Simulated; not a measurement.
## RbScS2: single-point calculation

- system: RbScS2 (4 atoms in the cell)
- method: DFT, PBEsol, plane waves, PAW, no spin polarisation

The structure derives from an entry of the Crystallography Open Database. The geometry comes from this level: r2SCAN. It belongs to a series of runs on one base structure; here: scf.mixing.preconditioner = none. Figures and captions count atoms from 1; the log counts them from 0 in places.

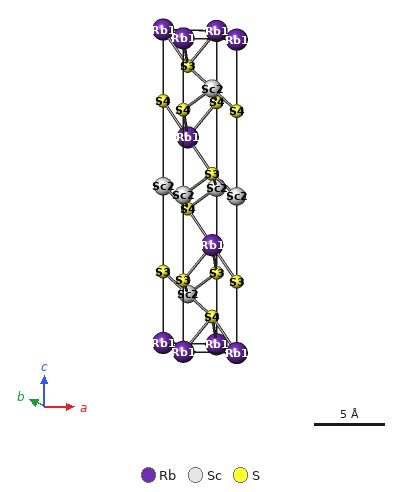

The structure as given in the input (ball-and-stick view of the cell 3 times as large as that of the calculation, set on its symmetry axes, seen slightly off an axis; atoms are numbered from 1 in the order of the input). An atom can appear more than once, as a periodic image.

The input
```yaml
crystal:
  lattice:
    - [1.9254751242, 1.1116735813, 7.5841335498]
    - [-1.9254751242, 1.1116735813, 7.5841335498]
    - [0.0, -2.2233471626, 7.5841335498]
  atoms:
    - { symbol: Rb, position: [0.0, 0.0, 0.0] }
    - { symbol: Sc, position: [0.5, 0.5, 0.5] }
    - { symbol: S, position: [0.2277767431, 0.2277767431, 0.2277767431] }
    - { symbol: S, position: [0.7722232569, 0.7722232569, 0.7722232569] }
kpoints:
  mp_grid: { grid: [6, 6, 6] }
hamiltonian:
  xc: pbesol
scf:
  occupations: { method: fixed }
  n_extra_bands: 5
  mixing: { preconditioner: none }
output:
  forces: true
  stress: true
  eigenvalues: true
```

Launch command:
```bash
dft run input.yaml --threads 4 --pin off --max-ram 3686MiB --backend cpu --events-out ev --progress --plain --runs-dir out
```

Log
```
basis.fft_grid_basis auto: the FFT boxes are laid along the combinations [[1, 0, -1], [0, 1, -1], [0, 0, 1]] of the cell's own vectors, 3.851, 3.851 and 7.903 Å long. The dense box has 27×27×54 points. Along the cell's own vectors, as sized, it would have 54×54×54, 4.00 times as many. Of the 12 symmetry operations that the crystal satisfies within crystal.symmetry.tolerance (time reversal apart; of a slab, those that keep its plane) the dense box along the cell's own vectors carries 12, and the one as laid loses 8 of those. basis.fft_grid_basis: typed keeps the cell's own vectors: state it where this run's energies or levels are differenced outside the engine with another run's, or held beside a run that keeps those vectors.
scf.n_extra_bands = 5 over 16 filled bands (N_el = 32.0): the run solves 21 bands
Engine: dft, aarch64-unknown-linux-gnu
Pseudopotentials: kind: paw
Pseudopotential: Rb, paw, valence charge 9, recommended cutoff 420 eV (normal), Rb.paw
Pseudopotential: Sc, paw, valence charge 11, recommended cutoff 420 eV (normal), Sc.paw
Pseudopotential: S, paw, valence charge 6, recommended cutoff 420 eV (normal), S.paw
Functional definition: PBEsol
  exchange = pbesol_x
  correlation = pbesol_c
Crystal: 4 atoms, lattice volume = 97.403 Å³
Basis set: ecut = 420 eV, 1909 PW (Γ), FFT grids on a1−a3, a2−a3, a3, exchange–correlation on 54×54×108 points (8 copies of the dense FFT grid, shifted against one another)
Bands: 21, of which v1, the nominal top of the filled ones, is band 16 counted from 1 (15 counted from 0)
Symmetry: 12 space group operations
Space group: R-3m (ITA 166), of the structure as read, at distance tolerance 4.6e-5 Å
k-points: 32 of 216
Non-local potential: Rb, projectors of the file, l = 0: 3, l = 1: 2, l = 2: 2
Non-local potential: Sc, projectors of the file, l = 0: 3, l = 1: 2, l = 2: 3, l = 3: 1
Non-local potential: S, projectors of the file, l = 0: 2, l = 1: 2, l = 2: 2
PAW form: soft (Blöchl's): semilocal exchange-correlation on the pseudo side does not see the compensation charge
PAW frozen core: Rb, regenerated for the run's functional, and the local potential with it (the file was generated under x = pbe(κ = 0.804, μ = 0.2195149727645171), c = pbe(β = 0.06672455060314922))
PAW frozen core: Sc, regenerated for the run's functional, and the local potential with it (the file was generated under x = pbe(κ = 0.804, μ = 0.2195149727645171), c = pbe(β = 0.06672455060314922))
PAW frozen core: S, regenerated for the run's functional, and the local potential with it (the file was generated under x = pbe(κ = 0.804, μ = 0.2195149727645171), c = pbe(β = 0.06672455060314922))
PAW one-centre angular grid: Rb, 110 points (default); XC on 64 Gauss nodes
PAW one-centre angular grid: Sc, 590 points (default); XC on 64 Gauss nodes
PAW one-centre angular grid: S, 110 points (default); XC on 64 Gauss nodes
Initial density: superposition of atomic densities (neutral atoms: chi_scale 0, normalization atom), corrected by the library's trained network
Initial wavefunctions: pseudopotential atomic-orbital guess
Functional: x = pbesol(κ = 0.804, μ = 0.12345679012345678), c = pbesol(β = 0.046)
SCF iter   1: F=—  HF=-7105.233703 eV  |F-HF|=—  |Δ(HF+E_count)|=         —  Δρ=4.19e-3  dr2=3.00e-2  ethr=1.77e-3  ⟨swp⟩=4.8  Hψ=2993  notcnv=0  defer=73
SCF iter   2: F=—  HF=-7105.228087 eV  |F-HF|=—  |Δ(HF+E_count)|=   5.62e-3  Δρ=2.58e-3  dr2=1.11e-2  ethr=9.38e-5  ⟨swp⟩=2.3  Hψ=1251  notcnv=0  defer=94
SCF iter   3: F=—  HF=-7105.226129 eV  |F-HF|=—  |Δ(HF+E_count)|=   1.96e-3  Δρ=1.00e-3  dr2=2.59e-3  ethr=3.48e-5  ⟨swp⟩=2.9  Hψ=951  notcnv=0  defer=90
SCF iter   4: F=—  HF=-7105.225741 eV  |F-HF|=—  |Δ(HF+E_count)|=   3.88e-4  Δρ=4.51e-4  dr2=1.82e-4  ethr=8.10e-6  ⟨swp⟩=2.0  Hψ=891  notcnv=0  defer=96
SCF iter   5: F=—  HF=-7105.225750 eV  |F-HF|=—  |Δ(HF+E_count)|=   8.72e-6  Δρ=1.87e-4  dr2=2.01e-5  ethr=5.69e-7  ⟨swp⟩=2.0  Hψ=796  notcnv=0  defer=42
SCF iter   6: F=—  HF=-7105.225757 eV  |F-HF|=—  |Δ(HF+E_count)|=   7.13e-6  Δρ=2.23e-5  dr2=2.40e-7  ethr=6.28e-8  ⟨swp⟩=1.9  Hψ=880  notcnv=0  defer=34
SCF iter   7: F=-7105.225757 eV  HF=-7105.225757 eV  |F-HF|=6.63e-9  |Δ(HF+E_count)|=   2.22e-7  Δρ=3.06e-6  dr2=3.54e-9  ethr=3.13e-10  ⟨swp⟩=9.8  Hψ=3552  notcnv=0
SCF 1 converged in 7 iterations: F = -7105.225757 eV  dr2 = 3.54e-9
  greatest PAW one-centre occupation: 0.998 electrons in one spin orbital (limit 2), on the Sc atom at site 1 (counted from 0), in its partial waves of l = 0
SCF converged after 7 iterations
Free energy (F): -7105.225757 eV
Harris-Foulkes:  -7105.225757 eV  (|F-HF|=6.63e-9)
Internal energy: -7105.225757 eV  (E = F + TS)
E sigma→0 (E₀):  -7105.225757 eV
Fermi energy:    6.207076 eV
--- Per-component energies (eV) ---
  E_band       = -245.009129
  E_kinetic    = 668.521863
  E_local      = -1793.852161  (includes V_loc(G=0)·N_el)
  E_nonlocal   = 312.313718
  E_hartree    = 586.508364
  E_xc         = -427.380586
  E_vxc        = -442.930635  (∫ρ·V_xc dr)
  E_paw        = -4668.402963  (= ΣΔE_a)
  E_vpaw       = -162.079350  (= ΣTr[D̂ρ^β])
  E_aug_tail   = 0.000012  (compensation charges beyond the density's cutoff)
  E_ewald      = -1783.310598
  E_core_change = 0.376594  (= ΣΔE_core)
  E_smearing   = -0.000000  (= −TS)
  E_closure    = -0.000000  (closes the sum)
  Σ components = -7105.225757   (vs F -7105.225757, Δ=0.00e0)
--- Forces (eV/Å), atoms counted from 1 ---
  atom   1  Rb     0.00000000     0.00000000    -0.00000000
  atom   2  Sc     0.00000000     0.00000000     0.00000000
  atom   3  S      0.00000000     0.00000000    -0.08362035
  atom   4  S      0.00000000    -0.00000000     0.08362035
  max |Σ_I F_I| component: 2.78e-17 eV/Å
--- Stress (GPa, compression-positive) ---
       -1.787860       0.000000       0.000000
        0.000000      -1.787860       0.000000
        0.000000       0.000000      -2.002029
  P = ⅓ Tr σ = -1.8592 GPa (-18.592 kbar)
--- Band table (eV; the first three rows and the last of 32) ---
  k-point 0: bands = ["-42.6104", "-21.3285", "-21.2617", "-21.2617", "-20.0522", "-5.6839", "-5.3556", "-3.8568", "-3.8568", "-3.4428", "2.8471", "4.4607", "4.4607", "5.8641", "6.2071", "6.2071", "8.6292", "8.6292", "8.6983", "9.6163", "10.5632"]
  k-point 1: bands = ["-42.6091", "-21.3246", "-21.2811", "-21.2659", "-20.0299", "-5.5450", "-5.2351", "-4.0457", "-3.9071", "-3.5345", "3.1573", "4.0695", "4.5270", "5.0646", "5.8193", "5.8649", "8.5584", "9.0370", "9.1171", "10.0077", "10.4815"]
  k-point 2: bands = ["-42.6065", "-21.3210", "-21.3154", "-21.2745", "-19.9849", "-5.2848", "-5.0133", "-4.2734", "-4.0052", "-3.7401", "3.2402", "3.5337", "4.2201", "4.6549", "5.2778", "5.4187", "8.3108", "9.4492", "9.5739", "10.1357", "10.7485"]
  k-point 31: bands = ["-42.6104", "-21.3287", "-21.2617", "-21.2617", "-20.0519", "-5.9739", "-4.7834", "-3.8569", "-3.8569", "-3.7936", "3.3818", "4.4935", "4.4935", "4.9449", "6.1203", "6.1203", "8.6468", "8.6468", "9.1089", "9.8703", "10.8367"]
```

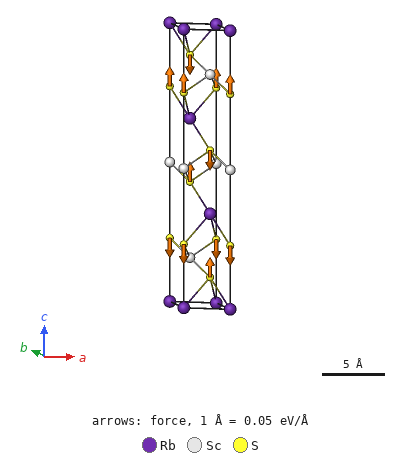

Forces on the atoms as orange arrows (ball-and-stick view of the cell 3 times as large as that of the calculation, set on its symmetry axes, seen slightly off an axis). The largest act on S3, S4 (0.08 eV/Å). Atoms are counted from 1 in the order of the input and aren't labelled in the picture. The geometry is not a stationary point of this energy.

Summary

- outcome: converged
- space group (tolerance 0.01 Å): R-3m (166)
- electrons treated: 32
- free energy: −7105.2258 eV
- Fermi energy: 6.207 eV
- gap on the k-point mesh: 1.67 eV
- pressure: −1.86 GPa
- largest force (length of the vector): 0.084 eV/Å
- hardware: 4 threads of Arm Neoverse N1, 112 GiB of memory available, shared host
- wall time: 2 s (CPU time 6.9 s)
- peak memory: 0.42 GiB

Settings chosen away from the usual ones: scf.mixing.preconditioner = none.
